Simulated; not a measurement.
**Ti$_{6}$HO: geometry relaxation (part 1 of 3)**

System: Ti$_{6}$HO (slab, 8 atoms in the cell).
Method: DFT PBEsol, scalar-relativistic, plane waves, PAW, no spin polarisation.

The structure derives from a Materials Project entry. The input holds or restrains some coordinates. Forces given for the steps count only the free coordinates. It belongs to a series of runs on one base structure; here: OH put at a top Ti site.

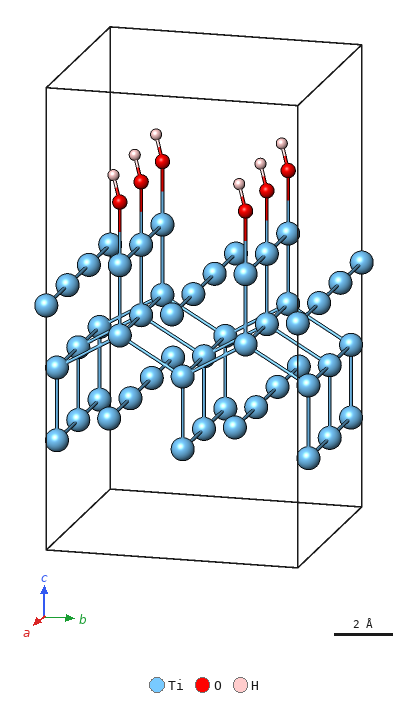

Figure 1. The input geometry (ball-and-stick view of the 3 × 2 repeat of the cell, with the vacuum cut short, seen slightly off an axis). An atom can appear more than once, as a periodic image.

## The input
```yaml
crystal:
  lattice:
    - [2.7987936508, 0.0, 0.0]
    - [0.0, 4.515290058, 0.0]
    - [0.0, 0.0, 26.3972598261]
  atoms:
    - { symbol: Ti, position: [0.5, 0.0, 0.3220031191] }
    - { symbol: Ti, position: [0.0, 0.5, 0.3713814248] }
    - { symbol: Ti, position: [0.5, 0.0, 0.4207597305] }
    - { symbol: Ti, position: [0.5, 0.5, 0.4703678678] }
    - { symbol: Ti, position: [0.0, 0.0, 0.5189259349] }
    - { symbol: Ti, position: [0.5, 0.5, 0.566002616] }
    - { symbol: O, position: [0.5, 0.5, 0.6516175629] }
    - { symbol: H, position: [0.4057574997, 0.4334013427, 0.6849543564] }
basis:
  ecutwfc: 420
kpoints:
  mp_grid: { grid: [10, 7, 1] }
hamiltonian:
  xc: pbesol
scf:
  occupations: { method: gaussian, width: 0.1 }
output:
  forces: true
  eigenvalues: true
  write_density: true
  write_potential: true
  elf: true
  volumetric_format: npy
relax:
  adjacent_minimum: "off"
  f_tol: 0.03
  max_steps: 70
  constraints: [{ sites: [0, 1, 2] }]
efield:
  axis: 3
  dipole_correction: true
  ramp_width: 0.04
```

Launch command:
```bash
dft run input.yaml --threads 2 --pin off --max-ram 5120MiB --backend cpu --events-out ev --progress --plain --runs-dir out
```

## Output
```
Engine: dft, x86_64-unknown-linux-gnu
Pseudopotentials: kind: paw
Pseudopotential: Ti, paw, valence charge 12, recommended cutoff 420 eV (normal), Ti.paw
Pseudopotential: O, paw, valence charge 6, recommended cutoff 420 eV (normal), O.paw
Pseudopotential: H, paw, valence charge 1, recommended cutoff 420 eV (normal), H.paw
Functional definition: PBEsol
  exchange = pbesol_x
  correlation = pbesol_c
Crystal: 8 atoms, lattice volume = 333.592 Å³
Basis set: ecut = 420 eV, 6523 PW (Γ), exchange–correlation on 40×64×360 points (8 copies of the dense FFT grid, shifted against one another)
Bands: 48, of which v1, the nominal top of the filled ones, is band 40 counted from 1 (39 counted from 0)
Symmetry: 1 space group operations
Space group: P1 (ITA 1), of the structure as read, at distance tolerance 6.9e-5 Å
k-points: 36 of 70 (time reversal used)
Non-local potential: Ti, projectors of the file, l = 0: 3, l = 1: 2, l = 2: 3, l = 3: 1
Non-local potential: O, projectors of the file, l = 0: 2, l = 1: 2, l = 2: 1
Non-local potential: H, projectors of the file, l = 0: 2, l = 1: 1
PAW form: soft (Blöchl's): semilocal exchange-correlation on the pseudo side does not see the compensation charge
PAW frozen core: Ti, regenerated for the run's functional, and the local potential with it (the file was generated under x = pbe(κ = 0.804, μ = 0.2195149727645171), c = pbe(β = 0.06672455060314922))
PAW frozen core: O, regenerated for the run's functional, and the local potential with it (the file was generated under x = pbe(κ = 0.804, μ = 0.2195149727645171), c = pbe(β = 0.06672455060314922))
PAW one-centre angular grid: Ti, 590 points (default); XC on 64 Gauss nodes
PAW one-centre angular grid: O, 110 points (default); XC on 64 Gauss nodes
PAW one-centre angular grid: H, 110 points (default); XC on 64 Gauss nodes
Initial density: superposition of atomic densities (neutral atoms: chi_scale 0, normalization atom), corrected by the library's trained network
Initial wavefunctions: pseudopotential atomic-orbital guess
Functional: x = pbesol(κ = 0.804, μ = 0.12345679012345678), c = pbesol(β = 0.046)
SCF iter   1: F=—  HF=-15416.057615 eV  |F-HF|=—  |Δ(HF+E_count)|=         —  Δρ=1.64e-2  dr2=2.23e0  ethr=1.77e-3  p=-0.084 e·Å  D=-4.54e-2 V/Å  ΔV_dip=1.20 eV  dr2_dipole=5.36e-2  V_vac-E_F(+/−)=4.94/3.74 eV  ⟨swp⟩=9.1  Hψ=8227  notcnv=0
efield: sawtooth ramp at fractional position 0.9835 (placed from the atoms, in the widest stretch of the axis that holds none; the zero of the levels goes with the place), width 0.0400; the density the first Hamiltonian is built on has a dipole p = -0.084 e·Å; the dipole correction subtracts the counter field D = -4.54e-2 V/Å, which shifts the + side's vacuum level by +1.20 eV against the − side's; the planar-averaged density in the ramp window peaks in size at 4.0e-5 e/Å³
preconditioner: auto → LDOS  [metal: Δε(μ)=0.011 eV  Ē_g=2.505 eV  σ=0.100 eV  W_gap=0.06  n_scr=44 (ndim 8)  ℏωp=10.9 eV  f_vac=0.573  D(μ)=9.11/eV (n_scr^D=48)  β→1.0]
SCF iter   2: F=—  HF=-15415.920020 eV  |F-HF|=—  |Δ(HF+E_count)|=   1.38e-1  Δρ=9.20e-3  dr2=5.05e-1  ethr=1.77e-3  p=-0.115 e·Å  D=-6.24e-2 V/Å  ΔV_dip=1.65 eV  dr2_dipole=1.27e-3  V_vac-E_F(+/−)=5.07/3.42 eV  ⟨swp⟩=3.3  Hψ=2891  notcnv=0  defer=55
SCF iter   3: F=—  HF=-15415.914594 eV  |F-HF|=—  |Δ(HF+E_count)|=   5.43e-3  Δρ=2.12e-3  dr2=2.56e-2  ethr=6.39e-4  p=-0.105 e·Å  D=-5.67e-2 V/Å  ΔV_dip=1.50 eV  dr2_dipole=4.36e-4  V_vac-E_F(+/−)=5.00/3.50 eV  ⟨swp⟩=2.4  Hψ=2393  notcnv=0  defer=55
SCF iter   4: F=—  HF=-15415.916380 eV  |F-HF|=—  |Δ(HF+E_count)|=   1.79e-3  Δρ=7.09e-4  dr2=3.07e-3  ethr=3.24e-5  p=-0.109 e·Å  D=-5.89e-2 V/Å  ΔV_dip=1.55 eV  dr2_dipole=3.85e-4  V_vac-E_F(+/−)=5.02/3.47 eV  ⟨swp⟩=2.0  Hψ=2178  notcnv=0  defer=55
SCF iter   5: F=—  HF=-15415.916634 eV  |F-HF|=—  |Δ(HF+E_count)|=   2.53e-4  Δρ=1.63e-4  dr2=1.10e-4  ethr=3.88e-6  p=-0.109 e·Å  D=-5.89e-2 V/Å  ΔV_dip=1.55 eV  dr2_dipole=1.36e-7  V_vac-E_F(+/−)=5.02/3.46 eV  ⟨swp⟩=2.0  Hψ=2086  notcnv=0  defer=55
SCF iter   6: F=—  HF=-15415.916758 eV  |F-HF|=—  |Δ(HF+E_count)|=   1.24e-4  Δρ=3.97e-5  dr2=3.89e-6  ethr=1.40e-7  p=-0.108 e·Å  D=-5.88e-2 V/Å  ΔV_dip=1.55 eV  dr2_dipole=1.44e-11  V_vac-E_F(+/−)=5.01/3.46 eV  ⟨swp⟩=2.0  Hψ=2248  notcnv=0  defer=55
SCF iter   7: F=-15415.916774 eV  HF=-15415.916774 eV  |F-HF|=3.95e-7  |Δ(HF+E_count)|=   1.63e-5  Δρ=1.76e-5  dr2=1.84e-6  ethr=4.92e-9  p=-0.109 e·Å  D=-5.89e-2 V/Å  ΔV_dip=1.55 eV  dr2_dipole=6.16e-8  V_vac-E_F(+/−)=5.02/3.46 eV  ⟨swp⟩=22.7  Hψ=16974  notcnv=0
SCF 1 converged in 7 iterations: F = -15415.916774 eV  dr2 = 1.84e-6
  greatest PAW one-centre occupation: 0.999 electrons in one spin orbital (limit 2), on the Ti atom at site 1 (counted from 0), in its partial waves of l = 0
relax step   1: F+E_penalty+E_count = -15415.91677416 eV  Δ(F+E_penalty+E_count) = +0.000e0 eV  max|allowed force component| = 4.191e0 eV/Å  Δτ_max = 0.0000 Å  (7 SCF iters, dr2 threshold 2.25e-5 eV, accepted)
Initial density: handed on by an earlier stage of this run
Initial wavefunctions: those handed on with the density
iter 1 solved again at ethr=2.26e-3 eV; its pass at ethr=3.10e-3 eV (dr2=1.79e0 eV) is discarded
SCF iter   1: F=—  HF=-15417.360006 eV  |F-HF|=—  |Δ(HF+E_count)|=         —  Δρ=1.36e-2  dr2=1.77e0  ethr=2.26e-3  p=-0.109 e·Å  D=-5.89e-2 V/Å  ΔV_dip=1.55 eV  dr2_dipole=5.90e-1  V_vac-E_F(+/−)=4.93/3.38 eV  ⟨swp⟩=1.1  Hψ=6668  notcnv=0  defer=29
efield: sawtooth ramp at fractional position 0.9835 (handed on by an earlier solve), width 0.0400; the density the first Hamiltonian is built on has a dipole p = -0.109 e·Å; the dipole correction subtracts the counter field D = -5.89e-2 V/Å, which shifts the + side's vacuum level by +1.55 eV against the − side's; the planar-averaged density in the ramp window peaks in size at 3.6e-6 e/Å³
preconditioner: auto → LDOS  [metal: Δε(μ)=0.031 eV  Ē_g=2.710 eV  σ=0.100 eV  W_gap=0.17  n_scr=44 (ndim 8)  ℏωp=10.9 eV  f_vac=0.576  D(μ)=9.14/eV (n_scr^D=48)  β→1.0]
SCF iter   2: F=—  HF=-15417.307311 eV  |F-HF|=—  |Δ(HF+E_count)|=   5.27e-2  Δρ=8.75e-3  dr2=4.31e-1  ethr=2.24e-3  p=0.056 e·Å  D=3.05e-2 V/Å  ΔV_dip=-0.81 eV  dr2_dipole=7.57e-2  V_vac-E_F(+/−)=2.65/3.45 eV  ⟨swp⟩=3.0  Hψ=3205  notcnv=0  defer=29
SCF iter   3: F=—  HF=-15417.187890 eV  |F-HF|=—  |Δ(HF+E_count)|=   1.19e-1  Δρ=3.06e-3  dr2=3.29e-2  ethr=5.45e-4  p=-0.043 e·Å  D=-2.36e-2 V/Å  ΔV_dip=0.62 eV  dr2_dipole=5.87e-4  V_vac-E_F(+/−)=4.08/3.45 eV  ⟨swp⟩=3.0  Hψ=3307  notcnv=0  defer=51
SCF iter   4: F=—  HF=-15417.179930 eV  |F-HF|=—  |Δ(HF+E_count)|=   7.96e-3  Δρ=7.21e-4  dr2=2.30e-3  ethr=4.17e-5  p=-0.031 e·Å  D=-1.68e-2 V/Å  ΔV_dip=0.44 eV  dr2_dipole=3.59e-5  V_vac-E_F(+/−)=3.89/3.45 eV  ⟨swp⟩=2.5  Hψ=2127  notcnv=0  defer=49
SCF iter   5: F=—  HF=-15417.179933 eV  |F-HF|=—  |Δ(HF+E_count)|=   3.52e-6  Δρ=2.70e-4  dr2=3.53e-4  ethr=2.91e-6  p=-0.031 e·Å  D=-1.68e-2 V/Å  ΔV_dip=0.44 eV  dr2_dipole=4.32e-5  V_vac-E_F(+/−)=3.89/3.44 eV  ⟨swp⟩=2.7  Hψ=2173  notcnv=0  defer=49
SCF iter   6: F=—  HF=-15417.179972 eV  |F-HF|=—  |Δ(HF+E_count)|=   3.87e-5  Δρ=1.22e-4  dr2=1.31e-4  ethr=4.47e-7  p=-0.031 e·Å  D=-1.68e-2 V/Å  ΔV_dip=0.44 eV  dr2_dipole=2.67e-5  V_vac-E_F(+/−)=3.89/3.44 eV  ⟨swp⟩=2.0  Hψ=2133  notcnv=0  defer=49
SCF iter   7: F=-15417.179973 eV  HF=-15417.179978 eV  |F-HF|=5.60e-6  |Δ(HF+E_count)|=   6.28e-6  Δρ=2.98e-5  dr2=6.52e-6  ethr=1.27e-7  p=-0.031 e·Å  D=-1.70e-2 V/Å  ΔV_dip=0.45 eV  dr2_dipole=9.37e-7  V_vac-E_F(+/−)=3.89/3.44 eV  ⟨swp⟩=21.2  Hψ=16008  notcnv=0
SCF 2 converged in 7 iterations: F = -15417.179973 eV  dr2 = 6.52e-6
  greatest PAW one-centre occupation: 0.999 electrons in one spin orbital (limit 2), on the Ti atom at site 4 (counted from 0), in its partial waves of l = 0
relax step   2: F+E_penalty+E_count = -15417.17997266 eV  Δ(F+E_penalty+E_count) = -1.263e0 eV  max|allowed force component| = 2.892e0 eV/Å  Δτ_max = 0.1925 Å  (7 SCF iters, dr2 threshold 1.00e-4 eV, accepted)
[... from here on the SCF iterations and repeated set-up lines of each step are left out, up to the last step ...]
SCF 3 converged in 10 iterations: F = -15416.660028 eV  dr2 = 1.19e-5
relax step   3: F+E_penalty+E_count = -15416.66002758 eV  Δ(F+E_penalty+E_count) = +5.199e-1 eV  max|allowed force component| = 9.271e0 eV/Å  Δτ_max = 0.1981 Å  (10 SCF iters, dr2 threshold 1.00e-4 eV, rejected (line search))
SCF 4 converged in 9 iterations: F = -15417.453888 eV  dr2 = 6.32e-8
relax step   4: F+E_penalty+E_count = -15417.45388765 eV  Δ(F+E_penalty+E_count) = -2.739e-1 eV  max|allowed force component| = 5.363e-1 eV/Å  Δτ_max = 0.0960 Å  (9 SCF iters, accepted)
SCF 5 converged in 5 iterations: F = -15417.484270 eV  dr2 = 5.61e-6
relax step   5: F+E_penalty+E_count = -15417.48427046 eV  Δ(F+E_penalty+E_count) = -3.038e-2 eV  max|allowed force component| = 5.296e-1 eV/Å  Δτ_max = 0.0973 Å  (5 SCF iters, dr2 threshold 1.80e-5 eV, accepted)
SCF 6 converged in 5 iterations: F = -15417.528249 eV  dr2 = 1.05e-5
relax step   6: F+E_penalty+E_count = -15417.52824900 eV  Δ(F+E_penalty+E_count) = -4.398e-2 eV  max|allowed force component| = 7.305e-1 eV/Å  Δτ_max = 0.1469 Å  (5 SCF iters, dr2 threshold 1.75e-5 eV, accepted)
SCF 7 converged in 5 iterations: F = -15417.583039 eV  dr2 = 1.46e-5
relax step   7: F+E_penalty+E_count = -15417.58303902 eV  Δ(F+E_penalty+E_count) = -5.479e-2 eV  max|allowed force component| = 1.091e0 eV/Å  Δτ_max = 0.1948 Å  (5 SCF iters, dr2 threshold 1.00e-4 eV, accepted)
SCF 8 converged in 5 iterations: F = -15417.646180 eV  dr2 = 2.99e-6
relax step   8: F+E_penalty+E_count = -15417.64618043 eV  Δ(F+E_penalty+E_count) = -6.314e-2 eV  max|allowed force component| = 5.689e-1 eV/Å  Δτ_max = 0.1945 Å  (5 SCF iters, dr2 threshold 1.00e-4 eV, accepted)
SCF 9 converged in 5 iterations: F = -15417.675195 eV  dr2 = 5.36e-6
relax step   9: F+E_penalty+E_count = -15417.67519493 eV  Δ(F+E_penalty+E_count) = -2.901e-2 eV  max|allowed force component| = 2.487e-1 eV/Å  Δτ_max = 0.2000 Å  (5 SCF iters, dr2 threshold 8.81e-5 eV, accepted)
SCF 10 converged in 5 iterations: F = -15417.691649 eV  dr2 = 5.93e-6
relax step  10: F+E_penalty+E_count = -15417.69164882 eV  Δ(F+E_penalty+E_count) = -1.645e-2 eV  max|allowed force component| = 8.660e-2 eV/Å  Δτ_max = 0.1969 Å  (5 SCF iters, dr2 threshold 1.18e-5 eV, accepted)
SCF 11 converged in 7 iterations: F = -15417.702263 eV  dr2 = 3.39e-7
relax step  11: F+E_penalty+E_count = -15417.70226285 eV  Δ(F+E_penalty+E_count) = -1.061e-2 eV  max|allowed force component| = 1.886e-1 eV/Å  Δτ_max = 0.1972 Å  (7 SCF iters, dr2 threshold 9.09e-7 eV, accepted)
SCF 12 converged in 7 iterations: F = -15417.724396 eV  dr2 = 4.52e-7
relax step  12: F+E_penalty+E_count = -15417.72439578 eV  Δ(F+E_penalty+E_count) = -2.213e-2 eV  max|allowed force component| = 3.166e-1 eV/Å  Δτ_max = 0.1953 Å  (7 SCF iters, dr2 threshold 4.31e-6 eV, accepted)
SCF 13 converged in 5 iterations: F = -15417.773499 eV  dr2 = 3.58e-5
relax step  13: F+E_penalty+E_count = -15417.77349934 eV  Δ(F+E_penalty+E_count) = -4.910e-2 eV  max|allowed force component| = 5.639e-1 eV/Å  Δτ_max = 0.1923 Å  (5 SCF iters, dr2 threshold 1.00e-4 eV, accepted)
SCF 14 converged in 5 iterations: F = -15417.888037 eV  dr2 = 2.85e-5
relax step  14: F+E_penalty+E_count = -15417.88803731 eV  Δ(F+E_penalty+E_count) = -1.145e-1 eV  max|allowed force component| = 7.069e-1 eV/Å  Δτ_max = 0.1943 Å  (5 SCF iters, dr2 threshold 1.00e-4 eV, accepted)
SCF 15 converged in 7 iterations: F = -15418.106007 eV  dr2 = 1.14e-5
relax step  15: F+E_penalty+E_count = -15418.10600656 eV  Δ(F+E_penalty+E_count) = -2.180e-1 eV  max|allowed force component| = 7.537e-1 eV/Å  Δτ_max = 0.1964 Å  (7 SCF iters, dr2 threshold 1.00e-4 eV, accepted)
SCF 16 converged in 6 iterations: F = -15418.077822 eV  dr2 = 1.36e-5
relax step  16: F+E_penalty+E_count = -15418.07782235 eV  Δ(F+E_penalty+E_count) = +2.818e-2 eV  max|allowed force component| = 1.949e0 eV/Å  Δτ_max = 0.1950 Å  (6 SCF iters, dr2 threshold 1.00e-4 eV, rejected (line search))
SCF 17 converged in 9 iterations: F = -15418.157438 eV  dr2 = 4.76e-8
relax step  17: F+E_penalty+E_count = -15418.15743834 eV  Δ(F+E_penalty+E_count) = -5.143e-2 eV  max|allowed force component| = 4.996e-1 eV/Å  Δτ_max = 0.0975 Å  (9 SCF iters, accepted)
SCF 18 converged in 5 iterations: F = -15418.192801 eV  dr2 = 1.48e-5
relax step  18: F+E_penalty+E_count = -15418.19280052 eV  Δ(F+E_penalty+E_count) = -3.536e-2 eV  max|allowed force component| = 7.106e-1 eV/Å  Δτ_max = 0.0975 Å  (5 SCF iters, dr2 threshold 1.00e-4 eV, accepted)
SCF 19 converged in 5 iterations: F = -15418.232731 eV  dr2 = 4.68e-5
relax step  19: F+E_penalty+E_count = -15418.23273060 eV  Δ(F+E_penalty+E_count) = -3.993e-2 eV  max|allowed force component| = 2.705e-1 eV/Å  Δτ_max = 0.1500 Å  (5 SCF iters, dr2 threshold 1.00e-4 eV, accepted)
SCF 20 converged in 6 iterations: F = -15418.252943 eV  dr2 = 1.37e-6
relax step  20: F+E_penalty+E_count = -15418.25294275 eV  Δ(F+E_penalty+E_count) = -2.021e-2 eV  max|allowed force component| = 1.516e-1 eV/Å  Δτ_max = 0.2000 Å  (6 SCF iters, dr2 threshold 1.06e-5 eV, accepted)
SCF 21 converged in 8 iterations: F = -15418.262337 eV  dr2 = 9.38e-8
relax step  21: F+E_penalty+E_count = -15418.26233740 eV  Δ(F+E_penalty+E_count) = -9.395e-3 eV  max|allowed force component| = 2.461e-1 eV/Å  Δτ_max = 0.2000 Å  (8 SCF iters, dr2 threshold 3.33e-6 eV, accepted)
SCF 22 converged in 5 iterations: F = -15418.262515 eV  dr2 = 1.80e-5
relax step  22: F+E_penalty+E_count = -15418.26251550 eV  Δ(F+E_penalty+E_count) = -1.781e-4 eV  max|allowed force component| = 8.963e-1 eV/Å  Δτ_max = 0.1952 Å  (5 SCF iters, dr2 threshold 1.90e-5 eV, accepted)
SCF 23 converged in 5 iterations: F = -15418.287173 eV  dr2 = 3.52e-5
relax step  23: F+E_penalty+E_count = -15418.28717330 eV  Δ(F+E_penalty+E_count) = -2.466e-2 eV  max|allowed force component| = 1.579e-1 eV/Å  Δτ_max = 0.2000 Å  (5 SCF iters, dr2 threshold 1.00e-4 eV, accepted)
SCF 24 converged in 7 iterations: F = -15418.294504 eV  dr2 = 1.50e-7
relax step  24: F+E_penalty+E_count = -15418.29450402 eV  Δ(F+E_penalty+E_count) = -7.331e-3 eV  max|allowed force component| = 1.800e-1 eV/Å  Δτ_max = 0.1833 Å  (7 SCF iters, dr2 threshold 1.56e-6 eV, accepted)
SCF 25 converged in 5 iterations: F = -15418.296851 eV  dr2 = 1.14e-6
relax step  25: F+E_penalty+E_count = -15418.29685077 eV  Δ(F+E_penalty+E_count) = -2.347e-3 eV  max|allowed force component| = 1.036e-1 eV/Å  Δτ_max = 0.0864 Å  (5 SCF iters, dr2 threshold 2.03e-6 eV, accepted)
SCF 26 converged in 6 iterations: F = -15418.297552 eV  dr2 = 7.54e-7
relax step  26: F+E_penalty+E_count = -15418.29755227 eV  Δ(F+E_penalty+E_count) = -7.015e-4 eV  max|allowed force component| = 4.359e-2 eV/Å  Δτ_max = 0.0519 Å  (6 SCF iters, dr2 threshold 3.55e-6 eV, accepted)
```

Cost: the PBEsol relaxation behind this (8 atoms in its input) needed 9.5 min (wall time) on 2 threads of Intel Xeon Platinum 8488C (Sapphire Rapids), with a peak memory of 0.96 GiB. The host was shared, and the program was a development build.
